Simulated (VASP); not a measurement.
# GaN with r2SCAN + rVV10: from relaxation to properties, part 2 of 2

Aim: relax GaN with r2SCAN + rVV10, compute its properties on that cell and hold them against experiment. Left out of this account: 1 further run (core levels: core levels are not valid at this level). The start is a cell from a database of measured crystal structures.

VASP 6.6.1, plane waves and PAW; the level of theory is named at each step.

So far, gap on the k-mesh (eV): step 2 (relaxing cell and atoms (r2SCAN + rVV10)) 2.31; step 6 (density of states (r2SCAN + rVV10)) 2.31. The relaxed cell has a = 3.183, c = 5.181 Å (conventional setting).

The database entry behind the starting cell differs from later determinations by our own check (thin film, about 0.3 % long), so it need not match the best structure at ambient conditions.

## (9) Independent-particle dielectric function (r2SCAN + rVV10)

LOPTICS sums transitions from filled to empty bands. The mesh is finer than in the run before. NBANDS is raised for it.

Input file INCAR:

```
SYSTEM = GaN
PREC = Accurate
ENCUT = 520
EDIFF = 1E-06
NELM = 100
ISMEAR = 0
SIGMA = 0.05
LREAL = .FALSE.
ALGO = Normal
METAGGA = R2SCAN
LUSE_VDW = .TRUE.
IVDW_NL = 2
BPARAM = 11.95
CPARAM = 0.0093
LASPH = .TRUE.
NBANDS = 50
LORBIT = 11
LWAVE = .FALSE.
LCHARG = .FALSE.
KPAR = 4
LOPTICS = .TRUE.
NEDOS = 1500
CSHIFT = 0.1
```

Input file POSCAR:

```
GaN
1.0
    3.1827274729      0.0000000000      0.0000000000
   -1.5913637365      2.7563228449      0.0000000000
    0.0000000000      0.0000000000      5.1813946346
Ga N
2 2
Direct
    0.6666666667      0.3333333333      0.5915951466
    0.3333333333      0.6666666667      0.0915951466
    0.6666666667      0.3333333333      0.9684048534
    0.3333333333      0.6666666667      0.4684048534
```

Input file KPOINTS:

```
Automatic mesh
0
Gamma
12 12 7
0 0 0
```

Potentials, in the order of the species: Ga_d and N (PBE family, release 64).

Started as:

```bash
> mpirun -np 4 vasp_std
```

Elapsed: 4 min, on 4 MPI ranks of AMD EPYC 7R43, shared host; peak memory 1.5 GiB.

These are independent-particle spectra without excitons or local fields, and fine structure depends on the mesh and on CSHIFT.

Numbers from this step:

- SCF cycles: 15
- bands: 50
- irreducible k-points: 76
- Fermi energy: 5.303 eV
- pressure: -0.004467 GPa

The imaginary dielectric function has structure finer than the step of the table below, so its rows give means over 1 eV, whole bins alone (the curve runs from 0 to 25.0 eV). Peaks (eV: height): xx 3.4: 1.83, 4.3: 2.08, 7.7: 6.84, 8.5: 7.94, 9.3: 6.41, 12.2: 6.32; zz 6.3: 9.44, 7.2: 8.40, 8.0: 7.43, 8.6: 7.91, 10.4: 6.04, 11.4: 8.76, 12.1: 7.45.

The imaginary dielectric function by photon energy; means over each step:

```tsv
photon energy (eV)	xx	zz
1	0.0240	0.0258
2	0.225	0.239
3	0.962	0.978
4	1.37	1.64
5	1.74	2.01
6	4.05	5.09
7	6.12	7.00
8	6.53	6.15
9	6.22	4.67
10	5.55	4.78
11	5.03	5.77
12	6.02	6.90
13	3.69	3.28
14	2.16	1.81
15	1.63	1.56
16	1.14	1.38
17	0.824	0.822
18	0.788	0.661
19	0.713	0.647
20	0.554	0.527
21	0.489	0.559
22	0.500	0.518
23	0.391	0.415
24	0.487	0.479
```

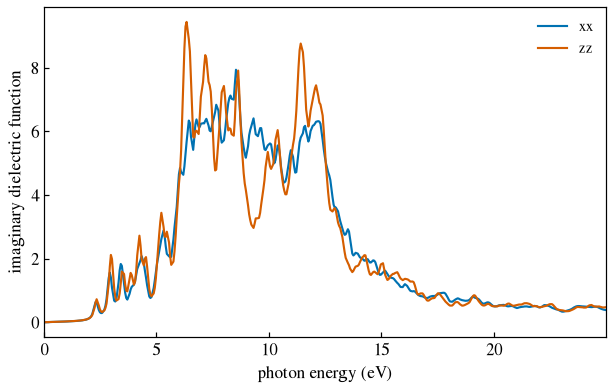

Imaginary dielectric function, plotted against photon energy.

Table of real dielectric function by photon energy:

```tsv
photon energy (eV)	xx	zz
0	5.29	5.43
1	5.40	5.54
2	5.88	6.06
3	5.68	6.15
4	6.47	6.62
5	7.53	8.12
6	8.35	9.93
7	5.49	5.71
8	4.24	2.53
9	2.08	0.0791
10	1.08	2.24
11	1.00	3.15
12	-0.337	-0.600
13	-2.40	-2.94
14	-1.75	-1.30
15	-1.27	-0.973
16	-0.905	-0.918
17	-0.565	-0.790
18	-0.506	-0.479
19	-0.120	0.0244
20	-0.117	-0.0211
21	0.0652	0.149
22	0.171	0.159
23	0.229	0.209
24	0.331	0.369
```

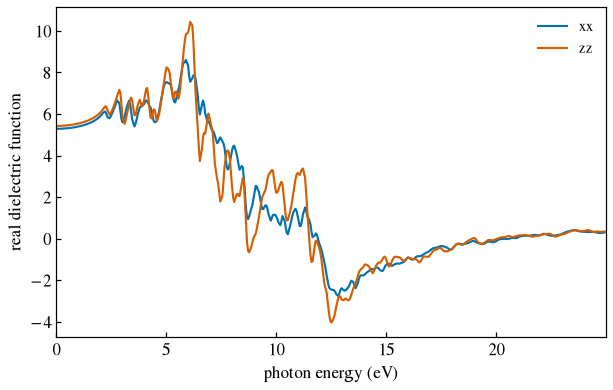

Real dielectric function, plotted against photon energy.

The mean of ε2 over directions passes 5 % of its top at 2.24 eV, against a least direct gap of 2.31 eV on this mesh; what lies under the gap is the tail of the broadening by CSHIFT.

## (10) Bands along the symmetry lines (r2SCAN + rVV10 + SOC)

This step: r2SCAN with rVV10, spin-orbit coupling; plane waves and PAW (Ga_d, N) (VASP 6.6.1).

The mesh alone shows little of the dispersion and can miss band extrema, so KPOINTS_OPT adds a path through the symmetry points after the self-consistent cycle. Spin-orbit coupling needs spinors and the noncollinear program, where each band holds one electron.

Edit INCAR of step 9 so:

```diff
@@ -15,3 +15,7 @@
 LASPH = .TRUE.
-NBANDS = 50
+LNONCOLLINEAR = .TRUE.
+MAGMOM = 0 0 0 0 0 0 0 0 0 0 0 0
+NBANDS = 48
+GGA_COMPAT = .FALSE.
+LSORBIT = .TRUE.
 LORBIT = 11
@@ -20,4 +24 @@
 KPAR = 4
-LOPTICS = .TRUE.
-NEDOS = 1500
-CSHIFT = 0.1
```

POSCAR is that of step 9.

Input file KPOINTS:

```
Automatic mesh
0
Gamma
7 7 4
0 0 0
```

Input file KPOINTS_OPT:

```
Line mode
16
Line-mode
Reciprocal
  0.00000000   0.00000000   0.00000000 GAMMA
  0.50000000   0.00000000   0.00000000 M

  0.50000000   0.00000000   0.00000000 M
  0.33333333   0.33333333   0.00000000 K

  0.33333333   0.33333333   0.00000000 K
  0.00000000   0.00000000   0.00000000 GAMMA

  0.00000000   0.00000000   0.00000000 GAMMA
  0.00000000   0.00000000   0.50000000 A

  0.00000000   0.00000000   0.50000000 A
  0.50000000   0.00000000   0.50000000 L

  0.50000000   0.00000000   0.50000000 L
  0.33333333   0.33333333   0.50000000 H

  0.33333333   0.33333333   0.50000000 H
  0.00000000   0.00000000   0.50000000 A

  0.50000000   0.00000000   0.50000000 L
  0.50000000   0.00000000   0.00000000 M

  0.33333333   0.33333333   0.00000000 K
  0.33333333   0.33333333   0.50000000 H
```

Started as:

```bash
> mpirun -np 4 vasp_ncl
```

Run time: 14 min. Hardware: 4 MPI ranks; peak memory 1.7 GiB; 54 min of CPU time.

This step gave:

* bands: 48
* irreducible k-points: 32
* free energy (TOTEN): -42.84 eV
* Fermi energy: 5.361 eV
* pressure: -0.06696 GPa
* least gap on mesh and path: 2.310 eV
* least direct gap on mesh and path: 2.310 eV

On-site spin-orbit energy by atom:

```tsv
atom	on-site spin-orbit energy (eV)
Ga1	-0.0102
Ga2	-0.0102
N3	-0.0001
N4	-0.0001
```

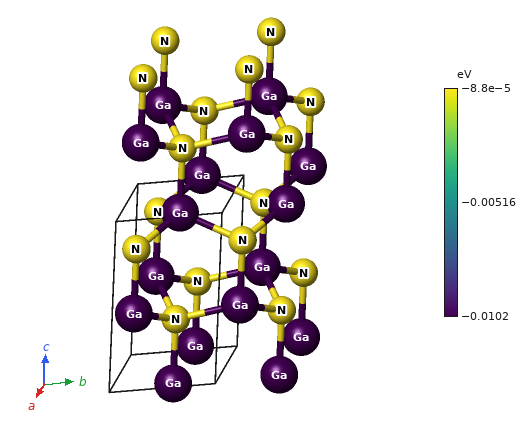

Atoms coloured by on-site spin-orbit energy. 2×2×2 cells are drawn.

The electronic bands at the labelled points (eV, zero at the valence-band top; v1 is the highest filled band, c1 the lowest empty one):

```tsv
point	v4	v3	v2	v1	c1	c2	c3	c4
Γ	0.00	0.00	0.00	0.00	2.31	2.31	4.79	4.79
M	-2.26	-2.26	-1.04	-1.04	5.53	5.53	6.10	6.10
K	-3.06	-3.04	-2.82	-2.82	5.53	5.53	8.51	8.51
Γ	0.00	0.00	0.00	0.00	2.31	2.31	4.79	4.79
A	-0.54	-0.54	-0.54	-0.54	4.74	4.74	4.74	4.74
L	-1.95	-1.95	-1.95	-1.95	4.85	4.85	4.85	4.85
H	-1.53	-1.53	-1.53	-1.53	6.98	6.98	7.01	7.01
A	-0.54	-0.54	-0.54	-0.54	4.74	4.74	4.74	4.74
jump to L	-1.95	-1.95	-1.95	-1.95	4.85	4.85	4.85	4.85
M	-2.26	-2.26	-1.04	-1.04	5.53	5.53	6.10	6.10
jump to K	-3.06	-3.04	-2.82	-2.82	5.53	5.53	8.51	8.51
H	-1.53	-1.53	-1.53	-1.53	6.98	6.98	7.01	7.01
```

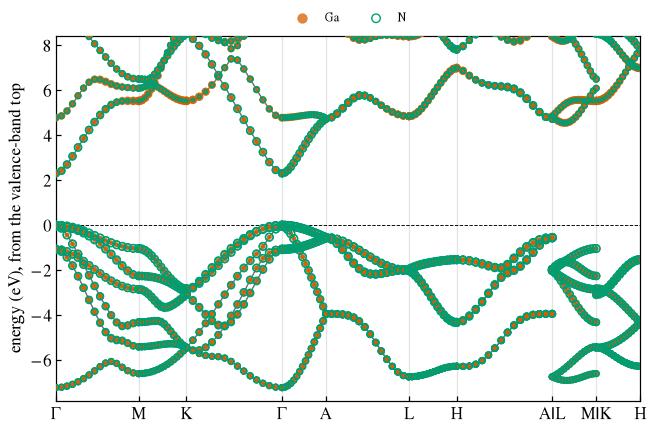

Electronic bands along the path; dots are coloured as in the legend, and their area grows with the weight.

The gap moves by -0.00 eV against r2SCAN with rVV10, which ran on another mesh.

## (11) What came out

* relaxed volume: 11.36 Å³/atom
* relaxed conventional cell a, b, c: 3.183, 3.183, 5.181 Å; angles 90.0, 90.0, 120.0°
* space group after relaxing, within 0.02 Å: P6_3mc (No. 186)
* band gap: 2.31 eV, direct
* gap among the points of the DOS mesh alone, an upper bound: 2.31 eV
* highest zone-centre mode: 701 cm⁻¹
* bulk modulus (Hill): 200 GPa
* shear modulus (Hill): 114 GPa
* Debye temperature from the elastic constants: 634 K
* strongest peak of ε2, mean over directions: 8.64 eV
* ε1 at zero frequency, no local fields, mean: 5.34
* band gap (r2SCAN + rVV10 + SOC): 2.31 eV, direct

With r2SCAN + rVV10, GaN relaxes to 11.36 Å³/atom in space group P6_3mc (held by the symmetry of the run) and has a direct gap of 2.31 eV. Against the listed cell the volume lies -1.4 % (a -0.5 %, c -0.5 %). Bands along the symmetry lines (r2SCAN + rVV10): On this path the gap is direct, 2.31 eV, with the valence top at Γ and the conduction bottom at Γ. Vibrations at Γ (r2SCAN + rVV10): The highest mode in this list at Γ, 701.2 cm⁻¹, is mostly motion of N (100 % of the kinetic energy). Bands along the symmetry lines (r2SCAN + rVV10 + SOC): On this path the gap is direct, 2.31 eV, with the valence top at Γ and the conduction bottom at Γ. Semilocal functionals usually underestimate gaps. Modes at Γ alone can't show that the crystal is stable at other wave vectors, and the LO-TO splitting is not included. No search among competing phases was made, and a listed structure need not be the one stable at ambient conditions. All values are for a static lattice at zero temperature.

Comparison with the measured values:

```
                   quantity  measured  r2SCAN with rVV10  r2SCAN with rVV10, spin-orbit coupling
     lattice constant a (Å)     3.189     3.183 (-0.2 %)                                       -
     lattice constant c (Å)     5.186     5.181 (-0.1 %)                                       -
  band gap (least gap) (eV)      3.51    2.31 (-1.20 eV)                         2.31 (-1.20 eV)
Raman mode, E2(high) (cm⁻¹)     567.4       570 (+0.5 %)                                       -
```

Measured values from arxiv:1710.05670 (2017), arxiv:1708.04036 (2017) and arxiv:1502.00072 (2015).

How well it matches: The lattice constant a is off by -0.2 %: good agreement. The lattice constant c is off by -0.1 %: good agreement. For the band gap, of the levels listed nearest comes r2SCAN with rVV10 (-1.20 eV, a clear miss) and farthest r2SCAN with rVV10, spin-orbit coupling (-1.20 eV, a clear miss). Local and semilocal functionals usually give gaps below the measured ones. Zero-point and thermal motion shift the measured gap. The Raman mode is off by +0.5 %: good agreement. The grades are ours: good and fair within 0.7 and 1.5 % for the lattice constant a, 0.8 and 2 % for the lattice constant c and 3 and 7 % for the Raman mode. Zero-point motion and thermal expansion are not in the computed lattice constants and Raman mode.

[Lines on the potential files, build, host, timing and source positions are cut from VASP's logs without a mark.]

[Logs are printed without paths, hosts, clocks, repeated set-up lines and the standing remarks that a program may print on its own settings, such as how far it seeks lower states.]

[Hosts, paths, dates, database ids (printed as entryN), source tags and the programs' standing remarks are cut or masked in the printed files.]

[A measured line is paired with the nearest computed mode of its activity, which favours agreement.]

[In band tables of VASP the shares of atoms and orbitals are scaled to a sum of 1 inside the atoms' spheres.]
